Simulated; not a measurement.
# Pt: single-point calculation

Pt (I4/mmm, 1 atom in the cell), computed with DFT, LDA, plane waves, PAW, no spin polarisation.

The structure derives from a Materials Project entry. Some settings of this run were made unusual or wrong on purpose.

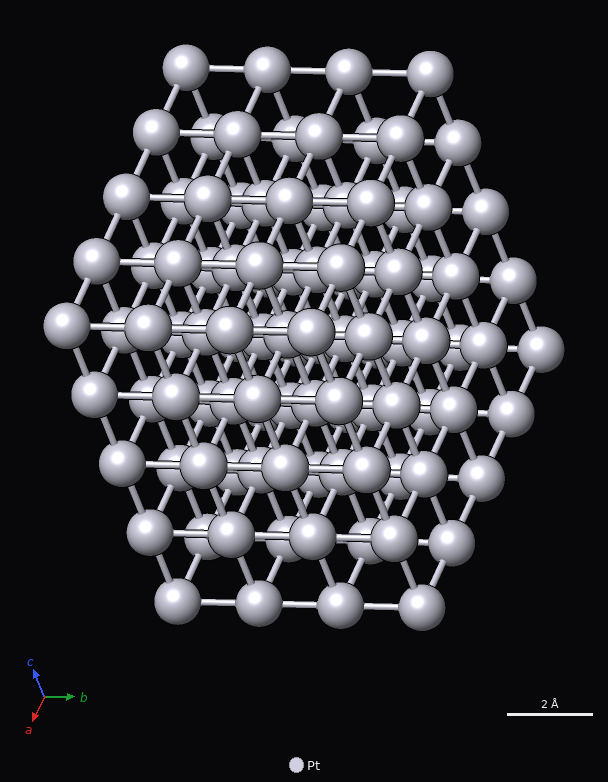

**Figure 1.** The structure as given in the input (ball-and-stick view of the cell of the calculation, repeated 4 × 3 × 4, seen at an oblique angle). Near neighbours in the crystal (not all of them lie inside the picture): Pt has 8 Pt at 1.93 Å.

Input file
```yaml
crystal:
  lattice:
    - [-1.108954, 1.108954, 1.12558831]
    - [1.108954, -1.108954, 1.12558831]
    - [1.108954, 1.108954, -1.12558831]
  atoms:
    - { symbol: Pt, position: [0.0, 0.0, 0.0] }
basis:
  ecutwfc: 520.0
kpoints:
  mp_grid: { grid: [22, 22, 22] }
hamiltonian:
  xc: lda
scf:
  occupations: { method: gaussian, width: 0.15 }
  max_iter: 100
output:
  forces: true
  eigenvalues: true
  stress: true
```

Machine: 1 thread of Arm Neoverse V2, 24 GiB of memory available, shared host.

Launched with:
```bash
dft run input.yaml --threads 1 --pin off --max-ram 2560MiB --backend cpu --events-out ev --progress --plain --runs-dir out
```

The program's output
```
Engine: dft, aarch64-unknown-linux-gnu
Pseudopotentials: kind: paw
Pseudopotential: Pt, paw, valence charge 18, recommended cutoff 420 eV (normal), Pt.paw
Functional definition: SPW92
  exchange = slater_x
  correlation = pw_c
Crystal: 1 atoms, lattice volume = 5.537 Å³
Basis set: ecut = 520 eV, 141 PW (Γ)
Bands: 13, of which v1, the nominal top of the filled ones, is band 9 counted from 1 (8 counted from 0)
Symmetry: 16 space group operations
Space group: I4/mmm (ITA 139), of the structure as read, at distance tolerance 1.8e-5 Å
k-points: 834 of 10648
Non-local potential: Pt, projectors of the file, l = 0: 3, l = 1: 2, l = 2: 2, l = 3: 1
PAW form: soft (Blöchl's): semilocal exchange-correlation on the pseudo side does not see the compensation charge
PAW frozen core: Pt, regenerated for the run's functional, and the local potential with it (the file was generated under x = pbe(κ = 0.804, μ = 0.2195149727645171), c = pbe(β = 0.06672455060314922))
PAW one-centre angular grid: Pt, 590 points (default); XC on 64 Gauss nodes
Initial density: superposition of atomic densities (neutral atoms: chi_scale 0, normalization atom), corrected by the library's trained network
Initial wavefunctions: pseudopotential atomic-orbital guess
Functional: x = slater, c = lda
SCF iter   1: F=—  HF=-18220.897917 eV  |F-HF|=—  |Δ(HF+E_count)|=         —  Δρ=1.71e1  dr2=7.77e3  ethr=1.77e-3  ⟨swp⟩=12.8  Hψ=146518  notcnv=0
preconditioner: auto → none  [insulator: Δε(μ)=131.257 eV  Ē_g=161.016 eV  σ=0.150 eV  W_gap=1.00  n_scr=0 (ndim 8)  ℏωp=49.9 eV  f_vac=0.249  D(μ)=0.00/eV (n_scr^D=0)  ε∞_Penn≈1.1]
SCF iter   2: F=—  HF=-12919.167488 eV  |F-HF|=—  |Δ(HF+E_count)|=    5.30e3  Δρ=8.09e0  dr2=1.65e3  ethr=1.77e-3  ⟨swp⟩=13.8  Hψ=97597  notcnv=0  defer=2453
SCF iter   3: F=—  HF=-12370.712730 eV  |F-HF|=—  |Δ(HF+E_count)|=    5.48e2  Δρ=3.35e0  dr2=3.33e2  ethr=1.77e-3  ⟨swp⟩=4.8  Hψ=160072  notcnv=0  defer=788
automatic band count: the SCF goes on with 17 bands, as 13 were too few: the levels above may hold too much charge
SCF iter   4: F=—  HF=-12231.761461 eV  |F-HF|=—  |Δ(HF+E_count)|=    1.39e2  Δρ=1.26e0  dr2=4.65e1  ethr=1.77e-3  ⟨swp⟩=4.8  Hψ=53538  notcnv=0  defer=2043
SCF iter   5: F=—  HF=-12207.710726 eV  |F-HF|=—  |Δ(HF+E_count)|=    2.41e1  Δρ=1.03e-1  dr2=3.14e-1  ethr=1.77e-3  ⟨swp⟩=5.0  Hψ=46931  notcnv=0  defer=2054
SCF iter   6: F=—  HF=-12207.556036 eV  |F-HF|=—  |Δ(HF+E_count)|=   1.55e-1  Δρ=8.84e-3  dr2=2.40e-3  ethr=1.75e-3  ⟨swp⟩=3.1  Hψ=28191  notcnv=0  defer=2007
SCF iter   7: F=—  HF=-12207.555294 eV  |F-HF|=—  |Δ(HF+E_count)|=   7.42e-4  Δρ=2.01e-3  dr2=1.20e-4  ethr=1.33e-5  ⟨swp⟩=2.4  Hψ=19339  notcnv=0  defer=2007
SCF iter   8: F=—  HF=-12207.555244 eV  |F-HF|=—  |Δ(HF+E_count)|=   5.03e-5  Δρ=6.04e-4  dr2=1.09e-5  ethr=6.65e-7  ⟨swp⟩=2.2  Hψ=18351  notcnv=0  defer=2007
SCF iter   9: F=—  HF=-12207.555237 eV  |F-HF|=—  |Δ(HF+E_count)|=   7.23e-6  Δρ=3.09e-5  dr2=2.86e-8  ethr=5.56e-10  ⟨swp⟩=10.8  Hψ=101912  notcnv=0
SCF iter  10: F=-12207.555237 eV  HF=-12207.555237 eV  |F-HF|=1.07e-10  |Δ(HF+E_count)|=   1.38e-8  Δρ=2.21e-6  dr2=1.26e-10  ethr=1.59e-10  ⟨swp⟩=2.4  Hψ=42543  notcnv=0
SCF 1 converged in 10 iterations: F = -12207.555237 eV  dr2 = 1.26e-10
  greatest PAW one-centre occupation: 1.043 electrons in one spin orbital (limit 2), on the Pt atom at site 0 (counted from 0), in its partial waves of l = 1
```

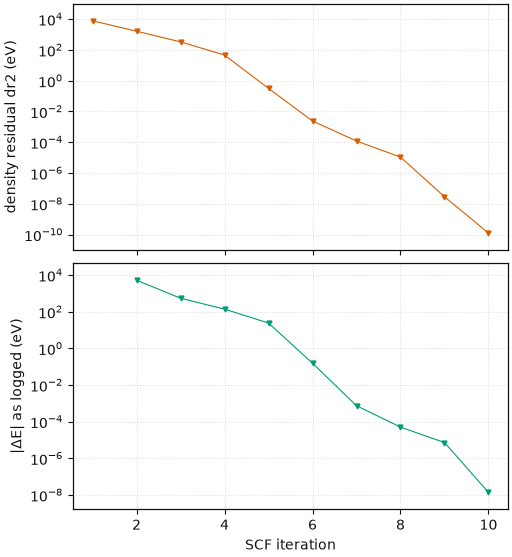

**Figure 2.** Convergence of the self-consistent field: density residual dr2 and size of the energy change against the SCF iteration. The residual falls at every step.

```
SCF converged after 10 iterations
Free energy (F): -12207.555237 eV
Harris-Foulkes:  -12207.555237 eV  (|F-HF|=1.07e-10)
Internal energy: -12207.552236 eV  (E = F + TS)
E sigma→0 (E₀):  -12207.553736 eV
Entropy (-TS):   -0.003001 eV (-3.001 meV/atom)
Fermi energy:    74.527049 eV
--- Per-component energies (eV) ---
  E_band       = 623.865319
  E_kinetic    = 760.632818
  E_local      = -114.331670  (includes V_loc(G=0)·N_el)
  E_nonlocal   = 247.262360
  E_hartree    = 199.684275
  E_xc         = -287.177314
  E_vxc        = -337.380099  (∫ρ·V_xc dr)
  E_paw        = -9205.391322  (= ΣΔE_a)
  E_vpaw       = -331.686395  (= ΣTr[D̂ρ^β])
  E_aug_tail   = 0.000105  (compensation charges beyond the density's cutoff)
  E_ewald      = -3808.695356
  E_core_change = 0.463869  (= ΣΔE_core)
  E_smearing   = -0.003001  (= −TS)
  E_closure    = 0.000000  (closes the sum)
  Σ components = -12207.555237   (vs F -12207.555237, Δ=0.00e0)
--- Forces (eV/Å), atoms counted from 1 ---
  atom   1  Pt    -0.00000000    -0.00000000     0.00000000
  max |Σ_I F_I| component: 1.11e-31 eV/Å
--- Stress (GPa, compression-positive) ---
     3206.101346       0.000000      -0.000000
        0.000000    3206.101346       0.000000
        0.000000       0.000000    3190.625722
  P = ⅓ Tr σ = 3200.9428 GPa (32009.428 kbar)
--- Band table (eV; the first three rows and the last of 834) ---
  k-point 0: bands = ["-33.8686", "17.6595", "17.6770", "17.6770", "51.7425", "57.7546", "57.7546", "58.2860", "66.5775", "67.3842", "83.0755", "83.6647", "83.6647", "115.2796", "116.9528", "122.3958", "125.3261"]
  k-point 1: bands = ["-33.8228", "17.3900", "17.5731", "17.6686", "52.0762", "57.5619", "58.0700", "58.2780", "66.5733", "66.9701", "83.4968", "83.9450", "84.5883", "114.7405", "114.7455", "122.5079", "124.7952"]
  k-point 2: bands = ["-33.6880", "16.5795", "17.3257", "17.6440", "52.9272", "57.0251", "58.2987", "59.0012", "66.0942", "66.5783", "84.7199", "84.7459", "87.0260", "110.8911", "113.1613", "122.8419", "124.0542"]
  k-point 833: bands = ["-29.7434", "10.1725", "10.4850", "10.4850", "45.6005", "45.6996", "76.6567", "76.8476", "76.8476", "86.7759", "87.1171", "87.1171", "100.6708", "107.2072", "119.9384", "120.8973", "138.8800"]
```

What the run reported

| quantity | value |
| --- | --- |
| outcome | converged |
| space group (tolerance 0.01 Å) | I4/mmm (139) |
| electrons treated | 18 |
| free energy | −12207.5552 eV |
| Fermi energy | 74.527 eV |
| gap on the k-point mesh | none (metallic) |
| pressure | 3200.94 GPa |
| largest force (length of the vector) | under 0.001 eV/Å |
| wall time | 12 s |
| peak memory | 0.37 GiB |

What went wrong

A setting was made wrong on purpose: a lattice far too small (`crystal.lattice`). The atoms are squeezed together and the pressure is enormous. The run converged all the same; its numbers are those of the faulty input and shouldn't be used.
